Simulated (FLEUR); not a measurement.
# Collinear magnetic orders of HoSb with FLEUR, part 2 of 3

Aim: find out whether HoSb carries moments, and which collinear order costs least.

FLEUR MaX-R8.1; PBE with U = 6 eV on Ho f; all-electron FLAPW, Dirac cores, scalar-relativistic bands.

So far, largest spin moment in the muffin-tin sphere (μB): step 2 (start 1: ferro +) 4.01.

## (3) Start 2: antiferro q=(0,1/2,1/2) +-

An opposed order shows whether neighbours prefer unlike signs.

The cell is doubled to 4 atoms to hold this order. The mesh is halved along the doubled vector, so that both cells sample the same points. The k list default-1 (kpts.xml, not shown) is a Γ-centred 10×5×10 mesh.

File inp.xml:

```
<?xml version="1.0" encoding="UTF-8" standalone="no"?>
<fleurInput fleurInputVersion="0.39">
   <comment>
      HoSb
   </comment>
   <calculationSetup>
      <cutoffs Kmax="3.6" Gmax="10.8" GmaxXC="10.8" numbands="0"/>
      <scfLoop itmax="120" minDistance="0.0001" maxIterBroyd="15" imix="Anderson" alpha="0.05" precondParam="0.0" spinf="2.0" sdNocoIR="T"/>
      <coreElectrons ctail="T" frcor="F" kcrel="0" coretail_lmax="0"/>
      <xcFunctional name="pbe" relativisticCorrections="F"/>
      <magnetism jspins="2"/>
      <soc l_soc="F" theta="0.0" phi="0.0" spav="F"/>
      <expertModes spex="0" secvar="F"/>
      <geometryOptimization l_f="F" forcealpha="1.0" forcemix="BFGS" epsdisp="0.00001" epsforce="0.00001"/>
      <ldaU l_linMix="F" mixParam="0.05" spinf="1.0"/>
   </calculationSetup>
   <cell>
      <bzIntegration valenceElectrons="72.0" mode="hist" fermiSmearingEnergy="0.0055124">
         <kPointListSelection listName="default-1"/>
         <xi:include xmlns:xi="http://www.w3.org/2001/XInclude" href="kpts.xml"> </xi:include>
      </bzIntegration>
      <xi:include xmlns:xi="http://www.w3.org/2001/XInclude" href="sym.xml"> </xi:include>
      <bulkLattice scale="1.0">
         <bravaisMatrix>
            <row-1>    0.0000000000000000     5.7920105718989996     5.7920105718989996</row-1>
            <row-2>   11.5840211437979992     0.0000000000000000    11.5840211437979992</row-2>
            <row-3>   11.5840211437979992     5.7920105718989996     5.7920105718989996</row-3>
         </bravaisMatrix>
      </bulkLattice>
   </cell>
   <atomSpecies>
      <species name="Holmium (H4.000" element="Ho" atomicNumber="67">
         <mtSphere radius="2.8" gridPoints="925" logIncrement="0.014"/>
         <atomicCutoffs lmax="10" lnonsphr="8"/>
         <electronConfig flipSpins="F">
            <coreConfig>(1s1/2) (2s1/2) (2p1/2) (2p3/2) (3s1/2) (3p1/2) (3p3/2) (4s1/2) (3d3/2) (3d5/2) (4p1/2) (4p3/2) (4d3/2) (4d5/2)</coreConfig>
            <valenceConfig>(5s1/2) (5p1/2) (5p3/2) (6s1/2) (4f5/2) (4f7/2)</valenceConfig>
            <stateOccupation state="(4f5/2)" spinUp="3.0" spinDown="1.7142857142857"/>
            <stateOccupation state="(4f7/2)" spinUp="4.0" spinDown="2.2857142857143"/>
         </electronConfig>
         <energyParameters s="6" p="6" d="5" f="4"/>
         <ldaU l="3" U="6.0" J="0.0" l_amf="F"/>
         <lo type="SCLO" l="0" n="5" eDeriv="0"/>
         <lo type="SCLO" l="1" n="5" eDeriv="0"/>
      </species>
      <species name="Holmium (H-4.000" element="Ho" atomicNumber="67">
         <mtSphere radius="2.8" gridPoints="925" logIncrement="0.014"/>
         <atomicCutoffs lmax="10" lnonsphr="8"/>
         <electronConfig flipSpins="F">
            <coreConfig>(1s1/2) (2s1/2) (2p1/2) (2p3/2) (3s1/2) (3p1/2) (3p3/2) (4s1/2) (3d3/2) (3d5/2) (4p1/2) (4p3/2) (4d3/2) (4d5/2)</coreConfig>
            <valenceConfig>(5s1/2) (5p1/2) (5p3/2) (6s1/2) (4f5/2) (4f7/2)</valenceConfig>
            <stateOccupation state="(4f5/2)" spinUp="1.7142857142857" spinDown="3.0"/>
            <stateOccupation state="(4f7/2)" spinUp="2.2857142857143" spinDown="4.0"/>
         </electronConfig>
         <energyParameters s="6" p="6" d="5" f="4"/>
         <ldaU l="3" U="6.0" J="0.0" l_amf="F"/>
         <lo type="SCLO" l="0" n="5" eDeriv="0"/>
         <lo type="SCLO" l="1" n="5" eDeriv="0"/>
      </species>
      <species name="Antimony (Sb)" element="Sb" atomicNumber="51">
         <mtSphere radius="2.8" gridPoints="925" logIncrement="0.014"/>
         <atomicCutoffs lmax="10" lnonsphr="8"/>
         <electronConfig flipSpins="F">
            <coreConfig>(1s1/2) (2s1/2) (2p1/2) (2p3/2) (3s1/2) (3p1/2) (3p3/2) (4s1/2) (3d3/2) (3d5/2) (4p1/2) (4p3/2)</coreConfig>
            <valenceConfig>(5s1/2) (4d3/2) (4d5/2) (5p1/2) (5p3/2)</valenceConfig>
            <stateOccupation state="(5p1/2)" spinUp="0.500000" spinDown="0.500000"/>
            <stateOccupation state="(5p3/2)" spinUp="1.000000" spinDown="1.000000"/>
         </electronConfig>
         <energyParameters s="5" p="5" d="5" f="4"/>
         <lo type="SCLO" l="2" n="4" eDeriv="0"/>
      </species>
   </atomSpecies>
   <atomGroups>
      <atomGroup species="Holmium (H4.000">
         <relPos label="                   1">.0000000000 .0000000000 .0000000000</relPos>
         <force calculate="T" relaxXYZ="TTT"/>
      </atomGroup>
      <atomGroup species="Holmium (H-4.000">
         <relPos label="                   2">.0000000000 1.000/2.000 .0000000000</relPos>
         <force calculate="T" relaxXYZ="TTT"/>
      </atomGroup>
      <atomGroup species="Antimony (Sb)">
         <relPos label="                   3">1.000/2.000 .0000000000 1.000/2.000</relPos>
         <force calculate="T" relaxXYZ="TTT"/>
      </atomGroup>
      <atomGroup species="Antimony (Sb)">
         <relPos label="                   4">1.000/2.000 1.000/2.000 1.000/2.000</relPos>
         <force calculate="T" relaxXYZ="TTT"/>
      </atomGroup>
   </atomGroups>
   <output dos="F" band="F" slice="F">
      <bandDOS minEnergy="-.5*Htr" maxEnergy="0.5*Htr" sigma="0.015" storeEVData="T"/>
      <plotting iplot="0" polar="F">
         <plot TwoD="T" vec1="  1.0  0.0  0.0" vec2="  0.0  1.0  0.0" vec3="  0.0  0.0  1.0" zero="  0.0  0.0  0.0" file="plot"/>
      </plotting>
      <moessbauerParams electricFieldGradient="F" isomerShift="F" coreHyperfine="F" valenceHyperfine="F"/>
   </output>
</fleurInput>
```

File crystal.txt:

```
HoSb
&input film=F cartesian=F /
0.00000000000  3.06500000000  3.06500000000
6.13000000000  0.00000000000  6.13000000000
6.13000000000  3.06500000000  3.06500000000
1.8897261246
1.0 1.0 1.0

4
67 0.00000000000  0.00000000000  0.00000000000 : 4.000
67 0.00000000000  0.50000000000  0.00000000000 : -4.000
51 0.50000000000  0.00000000000  0.50000000000
51 0.50000000000  0.50000000000  0.50000000000

&kpt div1=10 div2=5 div3=10 gamma=T /
```

Run with:

```console
> OMP_NUM_THREADS=1 inpgen -f crystal.txt > inpgen.log  # inp.xml is then edited as shown
> OMP_NUM_THREADS=1 mpirun -n 4 fleur_MPI > fleur.log
```

Log:

```text
[banner, memory and clock lines left out]
Welcome to FLEUR        (www.flapw.de)
      MaX-Release 8.1          (www.max-centre.eu)

 ========== k-point set info ==========
 Selected k-point list: default-1
 k-point list type: mesh
 0 x 0 x 0
 Number of k points: 144

 ------------Calculation Setup---------------------------
 Number of PE/node        :            4
 Number of OMP-threads    :            1
 k-points in parallel     :            4
 pe's per k-point         :            1
 No of k-point loops      :           36
 Eigenvalue solver        :       lapack
 Number of basis functions:          673
 Approximate size of matrices (H+S) per k-point:         0.007 GB
 Iteration:     1   Distance:      46.58256623 me/bohr^3
 Iteration:     2   Distance:      43.28440558 me/bohr^3
 Iteration:     3   Distance:      40.67691521 me/bohr^3
 Iteration:     4   Distance:      94.23805610 me/bohr^3
 Iteration:     5   Distance:      26.84742649 me/bohr^3
 Iteration:     6   Distance:      40.57673786 me/bohr^3
 Iteration:     7   Distance:      16.66897930 me/bohr^3
 Iteration:     8   Distance:       2.82094566 me/bohr^3
 Iteration:     9   Distance:       3.82295934 me/bohr^3
 Iteration:    10   Distance:       3.51557789 me/bohr^3
[... 11 iterations left out ...]
 Iteration:    22   Distance:       0.02778874 me/bohr^3
 Iteration:    23   Distance:       0.01706162 me/bohr^3
 Iteration:    24   Distance:       0.01117124 me/bohr^3
 Iteration:    25   Distance:       0.00117854 me/bohr^3
 Iteration:    26   Distance:       0.00094141 me/bohr^3
 Iteration:    27   Distance:       0.00065318 me/bohr^3
 Iteration:    28   Distance:       0.00023048 me/bohr^3
 Iteration:    29   Distance:       0.00015009 me/bohr^3
 Iteration:    30   Distance:       0.00014023 me/bohr^3
 Iteration:    31   Distance:       0.00008243 me/bohr^3

 ********************************************************************
 Run finished successfully
 Stop message:
   all done
 ********************************************************************

--- out.xml (last complete iteration) ---
<iteration numberForCurrentRun="   31" overallNumber="   31">
         [... left out ...]
         <bandgap value="0.0298915976" units="eV"/>
         <sumValenceSingleParticleEnergies value="-26.0217210822" units="Htr"/>
         <FermiEnergy value="0.2800651003" units="Htr"/>
         <valenceDensity>
            <mtCharges spin="1">
               <mtCharge atomType="1" total="11.5501569" s="1.0951944" p="3.0280566" d="0.4383602" f="6.9859215"/>
               <mtCharge atomType="2" total="7.5324256" s="1.0891469" p="3.0170420" d="0.3833067" f="3.0403407"/>
               <mtCharge atomType="3" total="6.9233903" s="0.7334576" p="1.1748214" d="5.0071038" f="0.0059855"/>
               <mtCharge atomType="4" total="6.9112733" s="0.7323467" p="1.1624097" d="5.0082460" f="0.0061656"/>
            </mtCharges>
            <mtCharges spin="2">
               <mtCharge atomType="1" total="7.5324257" s="1.0891469" p="3.0170420" d="0.3833067" f="3.0403408"/>
               <mtCharge atomType="2" total="11.5501569" s="1.0951944" p="3.0280566" d="0.4383602" f="6.9859215"/>
               <mtCharge atomType="3" total="6.9112733" s="0.7323467" p="1.1624097" d="5.0082460" f="0.0061656"/>
               <mtCharge atomType="4" total="6.9233903" s="0.7334576" p="1.1748214" d="5.0071038" f="0.0059855"/>
            </mtCharges>
            <spinDependentCharge spin="1" total="36.0000000" interstitial="3.0827538" mtSpheres="32.9172462"/>
            <spinDependentCharge spin="2" total="36.0000000" interstitial="3.0827538" mtSpheres="32.9172462"/>
            <totalCharge value="72.0000000000"/>
         </valenceDensity>
         [... left out ...]
         <magneticMomentsInMTSpheres units="muBohr">
            <globalMagMoment atomType="1" vec="0.00000   0.00000   4.01773"/>
            <localMagMoment atomType="1" vec="0.00000   0.00000   4.01773"/>
            <globalMagMoment atomType="2" vec="0.00000   0.00000  -4.01773"/>
            <localMagMoment atomType="2" vec="0.00000   0.00000  -4.01773"/>
            <globalMagMoment atomType="3" vec="0.00000   0.00000   0.01212"/>
            <localMagMoment atomType="3" vec="0.00000   0.00000   0.01212"/>
            <globalMagMoment atomType="4" vec="0.00000   0.00000  -0.01212"/>
            <localMagMoment atomType="4" vec="0.00000   0.00000  -0.01212"/>
         </magneticMomentsInMTSpheres>
         [... left out ...]
         <totalEnergy value="   -38224.5343984584" units="Htr">
            <sumOfEigenvalues value="   -23357.1428924704">
               <coreElectrons value="-23331.1211713882"/>
               <valenceElectrons value="-26.0217210822"/>
            </sumOfEigenvalues>
            <densityCoulombPotentialIntegral value="-63676.1808716690"/>
            <densityEffectivePotentialIntegral value="-64832.8823725954"/>
            <chargeDenXCDenIntegral value="-885.2829189278"/>
            <FockExchangeEnergyValence value="0.0000000000"/>
            <FockExchangeEnergyCore value="0.0000000000"/>
         [... left out ...]
            <dftUCorrection value="-2.1933044390"/>
            <tkbTimesEntropy value="0.0021590497"/>
            <freeEnergy value="-38224.5365575081"/>
            <extrapolationTo0K value="-38224.5354779832"/>
         </totalEnergy>
         [... left out ...]
         <ldaUDensityMatrixConvergence>
            <distance spin="1" distance="0.000004"/>
            <distance spin="2" distance="0.000004"/>
         </ldaUDensityMatrixConvergence>
         <densityConvergence units="me/bohr^3">
            <chargeDensity spin="1" distance="0.0000580500"/>
            <chargeDensity spin="2" distance="0.0000572811"/>
            <overallChargeDensity distance="0.0000824264"/>
            <spinDensity distance="0.0000806706"/>
         </densityConvergence>
      </iteration>
```

Elapsed: 18 min, on 4 MPI ranks of Arm Neoverse N1, shared host; peak memory 0.59 GiB.

Spin moment in the muffin-tin sphere by atom:

| atom | spin moment in the muffin-tin sphere (μB) |
| --- | --- |
| Ho1 | 4.02 |
| Ho2 | -4.02 |
| Sb3 | 0.01 |
| Sb4 | -0.01 |

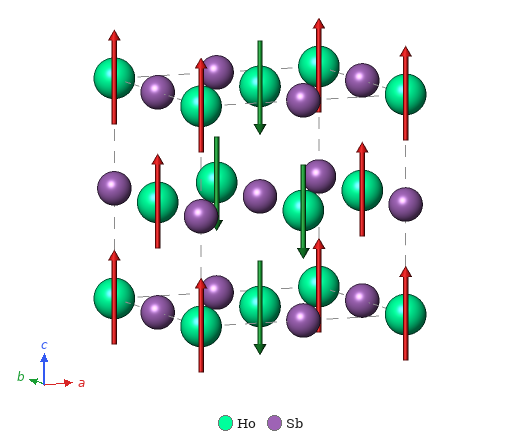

Spin moment in the muffin-tin sphere as arrows, the longest 4.02 μB. Up and down stand for the sign. Arrows give size and sign along the axis of quantisation, drawn up and down the page. The two directions have two colours. Some periodic images of atoms are drawn too.

This step gave:

* free energy: -1040142.6283 eV
* program's band gap on this mesh (in a metal only a level spacing): 0.02989 eV
* magnetization: 0 μB
* final state: antiferromagnetic

It lies 0.287 meV a seeded atom under the first start, and its largest moment is 4.02 μB against 4.01 μB.

## (4) Run 3 (antiferro q=(0,0,1/2) +-)

Another pattern of signs weighs the neighbour shells otherwise.

The cell is doubled to 4 atoms to hold this order. The mesh is halved along the doubled vector, so that both cells sample the same points. The k list default-1 (kpts.xml, not shown) is a Γ-centred 10×10×5 mesh.

inp.xml: that of step 3 with these lines changed.

```diff
@@ -25,4 +25,4 @@
             <row-1>    0.0000000000000000     5.7920105718989996     5.7920105718989996</row-1>
-            <row-2>   11.5840211437979992     0.0000000000000000    11.5840211437979992</row-2>
-            <row-3>   11.5840211437979992     5.7920105718989996     5.7920105718989996</row-3>
+            <row-2>    5.7920105718989996     0.0000000000000000     5.7920105718989996</row-2>
+            <row-3>   11.5840211437979992    11.5840211437979992     0.0000000000000000</row-3>
          </bravaisMatrix>
@@ -78,3 +78,3 @@
       <atomGroup species="Holmium (H-4.000">
-         <relPos label="                   2">.0000000000 1.000/2.000 .0000000000</relPos>
+         <relPos label="                   2">.0000000000 .0000000000 1.000/2.000</relPos>
          <force calculate="T" relaxXYZ="TTT"/>
@@ -82,7 +82,4 @@
       <atomGroup species="Antimony (Sb)">
-         <relPos label="                   3">1.000/2.000 .0000000000 1.000/2.000</relPos>
-         <force calculate="T" relaxXYZ="TTT"/>
-      </atomGroup>
-      <atomGroup species="Antimony (Sb)">
-         <relPos label="                   4">1.000/2.000 1.000/2.000 1.000/2.000</relPos>
+         <relPos label="                   3">1.000/2.000 1.000/2.000 1.000/4.000</relPos>
+         <relPos label="                   4">1.000/2.000 1.000/2.000 -1.000/4.000</relPos>
          <force calculate="T" relaxXYZ="TTT"/>
```

File crystal.txt:

```
HoSb
&input film=F cartesian=F /
0.00000000000  3.06500000000  3.06500000000
3.06500000000  0.00000000000  3.06500000000
6.13000000000  6.13000000000  0.00000000000
1.8897261246
1.0 1.0 1.0

4
67 0.00000000000  0.00000000000  0.00000000000 : 4.000
67 0.00000000000  0.00000000000  0.50000000000 : -4.000
51 0.50000000000  0.50000000000  0.25000000000
51 0.50000000000  0.50000000000  0.75000000000

&kpt div1=10 div2=10 div3=5 gamma=T /
```

Log:

```text
[banner, memory and clock lines left out]
Welcome to FLEUR        (www.flapw.de)
      MaX-Release 8.1          (www.max-centre.eu)

 ========== k-point set info ==========
 Selected k-point list: default-1
 k-point list type: mesh
 0 x 0 x 0
 Number of k points: 144

 [... set-up left out ...]
 Iteration:     1   Distance:      46.58405829 me/bohr^3
 Iteration:     2   Distance:      43.29246941 me/bohr^3
 Iteration:     3   Distance:      40.68534452 me/bohr^3
 Iteration:     4   Distance:      94.40624015 me/bohr^3
 Iteration:     5   Distance:      26.83923718 me/bohr^3
[...]
[... left out ...]
            <freeEnergy value="-38224.5366617717"/>
            <extrapolationTo0K value="-38224.5355696163"/>
         </totalEnergy>
         [... left out ...]
         <ldaUDensityMatrixConvergence>
            <distance spin="1" distance="0.000006"/>
            <distance spin="2" distance="0.000007"/>
         </ldaUDensityMatrixConvergence>
         <densityConvergence units="me/bohr^3">
            <chargeDensity spin="1" distance="0.0000541281"/>
            <chargeDensity spin="2" distance="0.0000634722"/>
            <overallChargeDensity distance="0.0000718606"/>
            <spinDensity distance="0.0000935586"/>
         </densityConvergence>
      </iteration>
```

Elapsed: 20 min, on 4 MPI ranks; peak memory 0.59 GiB; 80 min of CPU time.

Spin moment in the muffin-tin sphere by atom:

| atom | spin moment in the muffin-tin sphere (μB) |
| --- | --- |
| Ho1 | 4.03 |
| Ho2 | -4.03 |
| Sb3 | 0.00 |
| Sb4 | 0.00 |

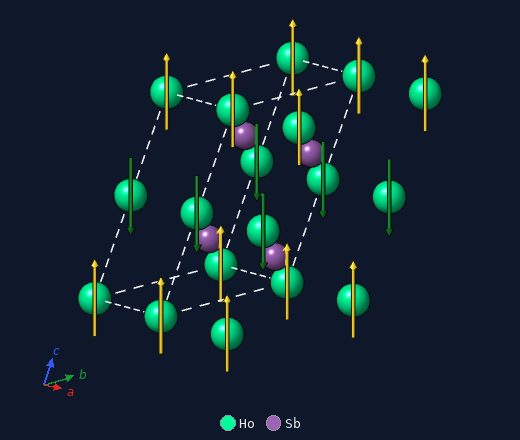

Spin moment in the muffin-tin sphere as arrows, the longest 4.03 μB. Up and down stand for the sign. Arrows give size and sign along the axis of quantisation, drawn up and down the page. The two directions have two colours. 2×1×1 cells are drawn. Some periodic images of atoms are drawn too.

Numbers from this step:

```yaml
free_energy: -1040142.6312 eV
program_s_band_gap_on_this_mesh_in_a_metal_only_a_level_spacing: 0.04655 eV
magnetization: 0 μB
final_state: antiferromagnetic
```

It lies 1.71 meV a seeded atom under the first start, and its largest moment is 4.03 μB against 4.01 μB.

## (5) The states side by side

Free energies are divided by the number of seeded atoms, so that cells of unlike size compare. Wavevectors q in the names are fractions of the primitive cell's reciprocal vectors.

Orders:

| start | final state | typed order kept | energy over the lowest (meV a seeded atom) | largest sphere moment (μB) | net moment (μB a primitive cell) | mesh matched | CPU time (s) |
| --- | --- | --- | --- | --- | --- | --- | --- |
| ferro + | ferromagnetic | yes | 1.705 | 4.011 | 3.994 | yes | 275.6 |
| antiferro q=(0,1/2,1/2) +- | antiferromagnetic | yes | 1.419 | 4.018 | 0 | yes | 4248 |
| antiferro q=(0,0,1/2) +- | antiferromagnetic | yes | 0 | 4.031 | 0 | yes | 4801 |

[end of part 2 of 3]

[Logs and program files are shortened in this print: banners, set-up blocks, solver, clock and traceback lines can be left out without a mark of their own.]

[Logs are printed without paths, hosts, clocks, repeated set-up lines and the standing remarks that a program may print on its own settings, such as how far it seeks lower states.]

[Hosts, paths, dates, database ids (printed as entryN), source tags and the programs' standing remarks are cut or masked in the printed files.]

[Where a cell is said to come from a database of computed structures, the database is the Materials Project.]
